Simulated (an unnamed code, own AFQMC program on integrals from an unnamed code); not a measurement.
# CHN+ (doublet): quantum Monte Carlo beside coupled cluster, cc-pVDZ

Aim: compute CHN+ (doublet) with auxiliary-field quantum Monte Carlo on the same integrals as coupled cluster, and set the energies side by side.

The runs use the unnamed code, Gaussian basis, and an in-house AFQMC program on its integrals; all values are calculated; cc-pVDZ, frozen cores.

The runs, in order: PBE (unrestricted); r2SCAN (unrestricted); PBE0 (unrestricted); B3LYP (unrestricted); wB97M-V (unrestricted); B2PLYP (unrestricted); CCSD(T) on UHF; CCSDT(Q) on UHF; Phaseless AFQMC, CISD trial on UHF; Phaseless AFQMC, single-determinant trial on UHF; Free-projection AFQMC, CISD trial on UHF.

1 further run of the same task is left out (it didn't finish).

### 1 What is computed

The geometry is a PBE0/def2-TZVP stationary point (not a proven minimum) of the parent state, kept for this charge and spin.

3 atoms, charge 1, spin multiplicity 2.

Atoms are counted from 1 here; the program's logs count them from 0.

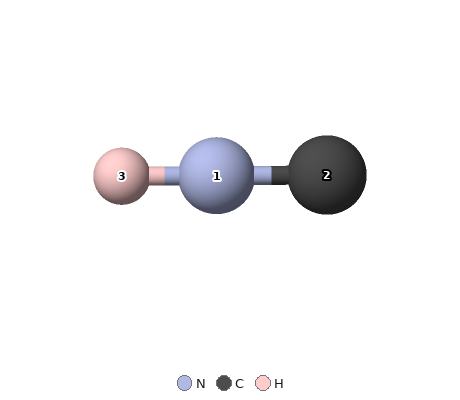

The geometry (nitrogen light blue, carbon dark grey, hydrogen pink); atoms are numbered from 1 in the order of the file.

### 2 PBE (unrestricted)

Input file in.yaml:

```yaml
crystal:
  periodic: [false, false, false]
  atoms:
    - {symbol: N, position_ang: [0.000000, 0.000000, 0.055493]}
    - {symbol: C, position_ang: [0.000000, 0.000000, -1.107975]}
    - {symbol: H, position_ang: [0.000000, 0.000000, 1.052482]}
basis:
  gaussian: {orbitals: cc-pVDZ}
total_charge: 1
magnetization: {spin_polarized: true, initial_magnetization: 1}
hamiltonian: {xc: {name: PBE}}
output: {orbitals: {seedname: orbitals}}
```

On the command line:

```sh
> dft run in.yaml --threads 1 --pin off --events-out ev --progress --plain --max-ram 1843MiB
```

Output:

```text
Functional definition: PBE
  name "PBE"
  cite "Perdew, Burke & Ernzerhof, Phys. Rev. Lett. 77, 3865 (1996) doi:10.1103/PhysRevLett.77.3865"
  parent pbe
  parameter kappa = 0.804
  parameter beta = 0.06672455060314922
  exchange = pbe_x(kappa = kappa, mu = beta*pi^2/3)
  correlation = pbe_c(beta = beta)
315 factors; integrals over basis functions are off by at most 1.0e-3 eV
mean field evaluation 1: about -2512.3623 eV, gradient 6.0e1 eV
mean field evaluation 2: about -2455.1846 eV, gradient 1.1e2 eV
mean field evaluation 4: about -2526.3431 eV, gradient 8.1e0 eV
mean field evaluation 8: about -2526.6670 eV, gradient 6.6e-2 eV
mean field evaluation 16: about -2526.6671 eV, gradient 8.7e-5 eV
mean field -2526.66706886 eV, -92.8533021443 hartree, gradient 8.7e-5 eV, S^2 0.776415; 0 other end points of the search recorded, 0 dependent functions left out
reference -2526.66708625 eV, -92.8533027834 hartree; 7, 6 occupied and 26, 27 virtual orbitals, 315 factors
Total energy: -2526.66708625 eV, -92.8533027834 hartree
```

Run time: 0.45 s. Hardware: 1 thread of Intel Xeon 6975P-C (Granite Rapids), shared host.

From the report: ⟨S²⟩ of the determinant 0.776 (pure doublet: 0.75).

### 3 r2SCAN (unrestricted)

in.yaml: that of step 2 with these lines changed.

```diff
@@ -10,3 +10,2 @@
 magnetization: {spin_polarized: true, initial_magnetization: 1}
-hamiltonian: {xc: {name: PBE}}
-output: {orbitals: {seedname: orbitals}}
+hamiltonian: {xc: {name: r2SCAN}}
```

Launched as before.

Output:

```text
Functional definition: r2SCAN
  name "r2SCAN"
  cite "Furness, Kaplan, Ning, Perdew & Sun, J. Phys. Chem. Lett. 11, 8208 (2020) doi:10.1021/acs.jpclett.0c02405"
  cite "Furness, Kaplan, Ning, Perdew & Sun, J. Phys. Chem. Lett. 11, 9248 (2020) doi:10.1021/acs.jpclett.0c03077"
  parent r2scan
  parameter k0 = 0.174
  parameter k1 = 0.065
  parameter a1 = 4.9479
  exchange = r2scan_x(k0 = k0, k1 = k1, a1 = a1)
  correlation = r2scan_c
315 factors; integrals over basis functions are off by at most 1.0e-3 eV
mean field evaluation 1: about -2516.0357 eV, gradient 5.6e1 eV
mean field evaluation 2: about -2467.7294 eV, gradient 9.9e1 eV
mean field evaluation 4: about -2528.1406 eV, gradient 6.0e0 eV
mean field evaluation 8: about -2528.3226 eV, gradient 1.1e-1 eV
mean field evaluation 16: about -2528.3232 eV, gradient 8.3e-5 eV
mean field -2528.32315737 eV, -92.9141622745 hartree, gradient 8.3e-5 eV, S^2 0.810446; 0 other end points of the search recorded, 0 dependent functions left out
reference -2528.32316222 eV, -92.9141624527 hartree; 7, 6 occupied and 26, 27 virtual orbitals, 315 factors
Total energy: -2528.32316222 eV, -92.9141624527 hartree
```

It took 0.69 s on 1 thread of Intel Xeon 6975P-C (Granite Rapids), shared host.

From the report: ⟨S²⟩ of the determinant 0.810 (pure doublet: 0.75).

### 4 PBE0 (unrestricted)

in.yaml: that of step 3 with these lines changed.

```diff
@@ -10,2 +10,3 @@
 magnetization: {spin_polarized: true, initial_magnetization: 1}
-hamiltonian: {xc: {name: r2SCAN}}
+hamiltonian: {xc: {name: PBE0}}
+output: {orbitals: {seedname: orbitals}}
```

The command is unchanged.

Output:

```text
Functional definition: PBE0
  name "PBE0"
  cite "Adamo & Barone, J. Chem. Phys. 110, 6158 (1999) doi:10.1063/1.478522"
  cite "Perdew, Burke & Ernzerhof, Phys. Rev. Lett. 77, 3865 (1996) doi:10.1103/PhysRevLett.77.3865"
  parent pbe
  parameter a = 0.25
  parameter kappa = 0.804
  parameter beta = 0.06672455060314922
  exchange = (1 - a)*pbe_x(kappa = kappa, mu = beta*pi^2/3) + a*exact_x
  correlation = pbe_c(beta = beta)
315 factors; integrals over basis functions are off by at most 1.0e-3 eV
mean field evaluation 1: about -2515.9768 eV, gradient 5.2e1 eV
mean field evaluation 2: about -2479.6136 eV, gradient 9.2e1 eV
mean field evaluation 4: about -2526.5918 eV, gradient 4.0e0 eV
mean field evaluation 8: about -2526.6744 eV, gradient 1.2e-1 eV
mean field evaluation 16: about -2526.6751 eV, gradient 7.8e-6 eV
mean field -2526.67512032 eV, -92.8535980297 hartree, gradient 7.9e-6 eV, S^2 0.793477; 0 other end points of the search recorded, 0 dependent functions left out
reference -2526.67513285 eV, -92.8535984903 hartree; 7, 6 occupied and 26, 27 virtual orbitals, 315 factors
Total energy: -2526.67513285 eV, -92.8535984903 hartree
```

It took 0.39 s on 1 thread of Intel Xeon 6975P-C (Granite Rapids), shared host.

From the report: ⟨S²⟩ of the determinant 0.793 (pure doublet: 0.75).

### 5 B3LYP (unrestricted)

in.yaml: that of step 4 with these lines changed.

```diff
@@ -10,3 +10,2 @@
 magnetization: {spin_polarized: true, initial_magnetization: 1}
-hamiltonian: {xc: {name: PBE0}}
-output: {orbitals: {seedname: orbitals}}
+hamiltonian: {xc: {name: B3LYP}}
```

Launched as before.

Output (excerpt; [...] marks lines left out):

```text
Functional definition: B3LYP
  name "B3LYP"
  cite "Stephens, Devlin, Chabalowski & Frisch, J. Phys. Chem. 98, 11623 (1994) doi:10.1021/j100096a001"
  cite "Becke, Phys. Rev. A 38, 3098 (1988) doi:10.1103/PhysRevA.38.3098"
  cite "Lee, Yang & Parr, Phys. Rev. B 37, 785 (1988) doi:10.1103/PhysRevB.37.785"
  cite "Vosko, Wilk & Nusair, Can. J. Phys. 58, 1200 (1980) doi:10.1139/p80-159"
[...]
315 factors; integrals over basis functions are off by at most 1.0e-3 eV
[...]
mean field -2529.63354164 eV, -92.9623180081 hartree, gradient 2.7e-5 eV, S^2 0.777714; 0 other end points of the search recorded, 0 dependent functions left out
reference -2529.63367585 eV, -92.9623229402 hartree; 7, 6 occupied and 26, 27 virtual orbitals, 315 factors
Total energy: -2529.63367585 eV, -92.9623229402 hartree
```

Wall time 0.33 s (1 thread of Intel Xeon 6975P-C (Granite Rapids), shared host).

From the report: ⟨S²⟩ of the determinant 0.778 (pure doublet: 0.75).

### 6 wB97M-V (unrestricted)

in.yaml: that of step 5 with these lines changed.

```diff
@@ -10,2 +10,3 @@
 magnetization: {spin_polarized: true, initial_magnetization: 1}
-hamiltonian: {xc: {name: B3LYP}}
+hamiltonian: {xc: {name: wB97M-V}}
+output: {orbitals: {seedname: orbitals}}
```

Launched as before.

Output (excerpt; [...] marks lines left out):

```text
Functional definition: wB97M-V
  name "wB97M-V"
  cite "Mardirossian & Head-Gordon, J. Chem. Phys. 144, 214110 (2016) doi:10.1063/1.4952647"
  cite "Becke, J. Chem. Phys. 107, 8554 (1997) doi:10.1063/1.475007"
  cite "Vydrov & Van Voorhis, J. Chem. Phys. 133, 244103 (2010) doi:10.1063/1.3521275"
  # Of w^i u^j: cxij and so on, Table III.
[...]
  gx(w, u) = 1 - cx + cx01*u + cx10*w
  gss(w, u) = css00 + css04*u^4 + css10*w + css20*w^2 + css43*w^4*u^3
  gos(w, u) = cos00 + cos10*w + (cos20 + cos21*u)*w^2 + (cos60 + cos61*u)*w^6
[...]
      + integral(e_c_pw_mod_opposite_spin*gos(b97_w_opposite, b97_u_opposite)) + vv10(b, c)
315 factors; integrals over basis functions are off by at most 1.0e-3 eV
89 factors; integrals over basis functions are off by at most 5.2e-5 eV
[...]
mean field -2528.83390023 eV, -92.9329317282 hartree, gradient 1.2e-5 eV, S^2 0.779063; 0 other end points of the search recorded, 0 dependent functions left out
reference -2528.83391942 eV, -92.9329324333 hartree; 7, 6 occupied and 26, 27 virtual orbitals, 315 factors
Total energy: -2528.83391942 eV, -92.9329324333 hartree
```

Wall time 0.96 s (1 thread of Intel Xeon 6975P-C (Granite Rapids), shared host).

From the report: ⟨S²⟩ of the determinant 0.779 (pure doublet: 0.75).

### 7 B2PLYP (unrestricted)

in.yaml: that of step 6 with these lines changed.

```diff
@@ -10,3 +10,3 @@
 magnetization: {spin_polarized: true, initial_magnetization: 1}
-hamiltonian: {xc: {name: wB97M-V}}
-output: {orbitals: {seedname: orbitals}}
+hamiltonian: {xc: {name: B2PLYP}}
+correlation: {electrons: outside_noble_gas}
```

The command is unchanged.

Output (excerpt; [...] marks lines left out):

```text
Functional definition: B2PLYP
  name "B2PLYP"
  cite "Grimme, J. Chem. Phys. 124, 034108 (2006) doi:10.1063/1.2148954"
  cite "Becke, Phys. Rev. A 38, 3098 (1988) doi:10.1103/PhysRevA.38.3098"
  cite "Lee, Yang & Parr, Phys. Rev. B 37, 785 (1988) doi:10.1103/PhysRevB.37.785"
[...]
315 factors; integrals over basis functions are off by at most 1.0e-3 eV
[...]
mean field -2525.10158450 eV, -92.7957716552 hartree, gradient 2.3e-6 eV, S^2 0.824546; 2 other end points of the search recorded, 0 dependent functions left out
2 core orbitals not correlated: weight in the atoms' cores, before any rotation towards them, 1.000 or more for the frozen orbitals, at most 0.000 for the correlated occupied ones
reference -2525.10166901 eV, -92.7957747609 hartree; 5, 4 occupied and 26, 27 virtual orbitals, 315 factors
second order -8.56276892 eV of doubles, -0.00000000 eV of singles
Total energy: -2527.41361662 eV, -92.8807372684 hartree
```

Run time: 0.63 s. Hardware: 1 thread of Intel Xeon 6975P-C (Granite Rapids), shared host.

From the report: ⟨S²⟩ of the determinant 0.825 (pure doublet: 0.75).

### 8 CCSD(T) on UHF

in.yaml: that of step 7 with these lines changed.

```diff
@@ -10,3 +10,2 @@
 magnetization: {spin_polarized: true, initial_magnetization: 1}
-hamiltonian: {xc: {name: B2PLYP}}
-correlation: {electrons: outside_noble_gas}
+correlation: {method: ccsd_t, electrons: outside_noble_gas, hamiltonian_folder: ham}
```

The command is unchanged.

Output (excerpt; [...] marks lines left out):

```text
Functional definition: HF
  name "HF"
  cite "Fock, Z. Phys. 61, 126 (1930) doi:10.1007/BF01340294"
  parent pbe
[...]
315 factors; integrals over basis functions are off by at most 1.0e-3 eV
[...]
mean field -2516.29863502 eV, -92.4722692284 hartree, gradient 4.2e-6 eV, S^2 1.131256; 3 other end points of the search recorded, 0 dependent functions left out
determinant -2516.29863502 eV, -92.4722692284 hartree, with singles and doubles -2523.18953767 eV, -92.7255052301 hartree
determinant -2514.70877955 eV, -92.4138431178 hartree, with singles and doubles -2521.12678059 eV, -92.6497003056 hartree
2 core orbitals not correlated: weight in the atoms' cores, before any rotation towards them, 1.000 or more for the frozen orbitals, at most 0.000 for the correlated occupied ones
reference -2516.29863502 eV, -92.4722692284 hartree; 5, 4 occupied and 26, 27 virtual orbitals, 315 factors
second order -5.96287020 eV of doubles, -0.00000000 eV of singles
cycle   1  -6.89325168 eV  change   -2.3e-3 eV  update   3.1e-3
[...]
cycle   8  -6.90072635 eV  change    6.0e-6 eV  update   5.8e-6
perturbative correction -0.27222766 eV, -0.0100041818 hartree
Total energy: -2523.47158902 eV, -92.7358704259 hartree
```

Wall time 0.63 s (1 thread of Intel Xeon 6975P-C (Granite Rapids), shared host).

From the report: ⟨S²⟩ of the determinant 1.131 (pure doublet: 0.75); correlation -7.1730 eV; T1 0.063; largest double amplitude 0.11.

This run also writes the integrals to the folder ham.

(Continued in part 2 of 2.)
